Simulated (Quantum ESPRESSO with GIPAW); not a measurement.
# KSb₄F₁₃: what parts the ¹⁹F shieldings of F(4) and F(3)

KSb₄F₁₃ in the tetragonal space group I4̄. The magnetic shielding tensors come from a GIPAW calculation (PBEsol, Quantum ESPRESSO), after the atoms had been relaxed in the given cell. The method adds up four parts: the currents of the core electrons, of the valence electrons as smooth waves, and two corrections for what these waves miss close to the nucleus, one diamagnetic and one paramagnetic.

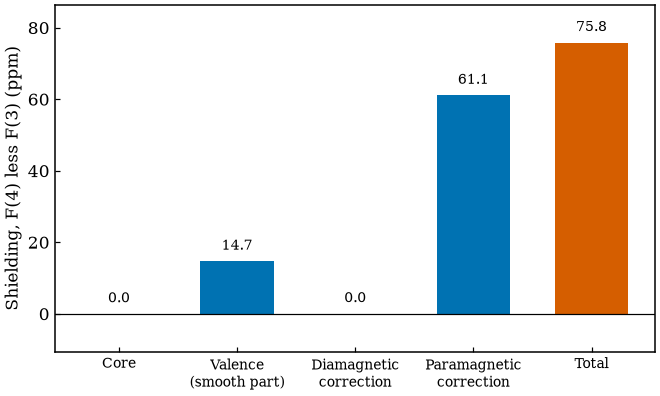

| site | neighbours | core | valence | diamagnetic corr. | paramagnetic corr. | shielding (ppm) |
| --- | --- | --- | --- | --- | --- | --- |
| F(3) | four Sb at 2.48 Å | 305.8 | 53.5 | 42.7 | −307.7 | 94.3 |
| F(2) | one Sb at 2.02 Å | 305.8 | 65.4 | 42.7 | −258.5 | 155.4 |
| F(1) | one Sb and one K at 2.02 to 2.66 Å | 305.8 | 67.4 | 42.8 | −250.5 | 165.5 |
| F(4) | one Sb and one K at 1.98 to 2.96 Å | 305.8 | 68.2 | 42.7 | −246.6 | 170.1 |

F(4) is shielded by 75.8 ppm more than F(3). Most of this, 61.1 ppm, comes from the paramagnetic correction. The core part is that of the free atom and so the same on both. The paramagnetic part depends on how easily the field mixes filled with empty states around the atom, which is where neighbours and bonds tell. Spin–orbit coupling, which Sb would call for, is left out. Whether KSb₄F₁₃ takes this structure at room conditions isn't tested here.

Wall times in the study that this comes from, which may hold more runs than are used here (PBEsol, KSb4F13, 18 atoms, k-mesh 4×4×4, cutoff 55 Ry), all on 4 MPI ranks of Intel Xeon 6975P-C (Granite Rapids), shared host:

| program | run | wall time |
| --- | --- | --- |
| Quantum ESPRESSO's pw.x | SCF | 4.3 min |
| Quantum ESPRESSO's gipaw.x | NMR shieldings | 46 min |

Each time is that of one step. Some steps read the files of earlier runs, which need not all be listed here.

[This study's Quantum ESPRESSO runs used a patched development version (8.0dev).]
